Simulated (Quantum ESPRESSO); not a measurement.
# Bands of NaHO along high-symmetry lines

NaHO in the trigonal space group R3m, a = 3.811 Å and c = 7.622 Å. These bands were calculated in Quantum ESPRESSO with the PBEsol functional (a plane-wave cutoff of 1034 eV). Dots are the computed points. Zero is the top of the valence band.

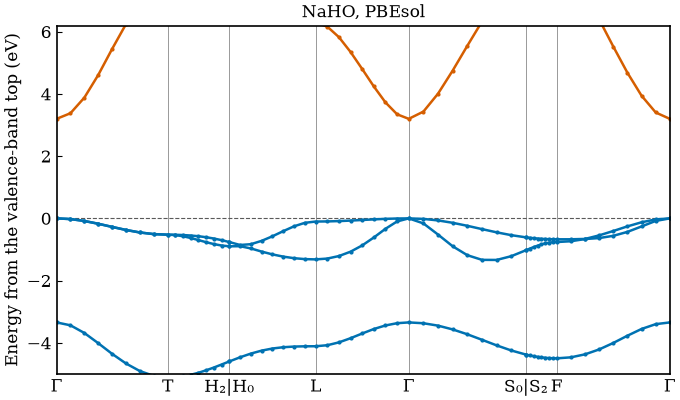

Both band edges lie at Γ on this path. The gap is 3.20 eV and direct on this path, to within 0.01 eV. The top valence bands (2 of them) reach down to −1.3 eV. PBEsol as a rule gives too small a gap, so the measured one is probably larger. Whether NaHO takes this structure at room conditions isn't tested here.

```
point  highest filled (eV)  lowest empty (eV)  difference (eV)
    Γ                 0.00               3.20             3.20
    T                −0.52               7.12             7.64
   H₂                −0.76               8.23             8.99
   H₀                −0.76               8.23             8.99
    L                −0.10               6.29             6.39
   S₀                −0.61               7.85             8.46
   S₂                −0.61               7.85             8.46
    F                −0.67               8.00             8.67
```

Some of these levels lie outside the frame of the plot.

Measured cost of this study's runs, whether or not they are used above (Quantum ESPRESSO's pw.x, PBEsol, NaHO, 3 atoms, cutoff 76 Ry), all on 4 MPI ranks of Arm Neoverse V1, shared host:

| run | k-mesh | wall time |
| --- | --- | --- |
| SCF | 6×6×6 | 4.5 s |
| bands at fixed density | – | 2.6 s |

Each time is that of one step. Some steps read the files of earlier runs, which need not all be listed here.

[This study's Quantum ESPRESSO runs used version 7.5.]
